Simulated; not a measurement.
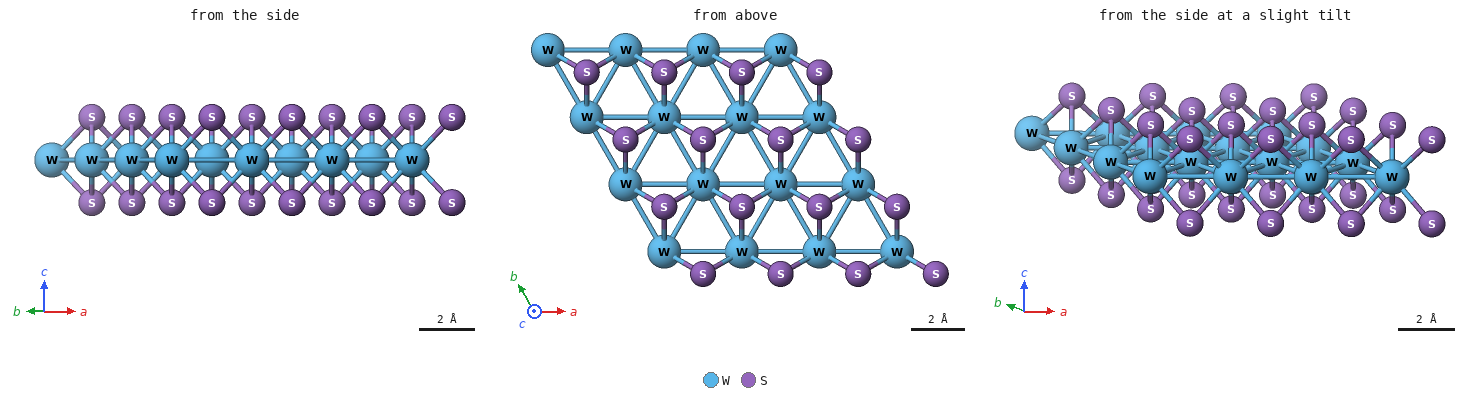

A ball-and-stick picture of a periodic sheet, seen from the side, from above and from the side at a slight tilt. The surface normal points up in side views; the vacuum is left out. 4×4 cells are drawn in the plane, with atoms at the edges repeated.

The cell holds 1 W, 2 S.

Q: Which elements lie outermost on each side?

A: The top face ends in S, the bottom face in S. The two faces are alike.

Q: Estimate the thickness.

A: About 3.1 Å from the lowest to the highest atom.

Q: State the number of planes and their content from above.

A: Three planes: S / W / S.

The structure was taken from a structure listed in the Materials Project. The cell was then strained or its atoms displaced on purpose. A calculation with the program used it as input.

At this level of theory the run's own cell isn't at rest (compressed, at 11 GPa and forces up to 1.9 eV/Å), so its distances can differ from those at equilibrium, the more so the softer the solid.

Cost: the LDA single point behind this (3 atoms in its input) took 14 s of wall time on one thread of Intel Xeon at 2.7 GHz, with a peak memory of 0.38 GiB. The host was shared, so the time is rough. The program was a development build.
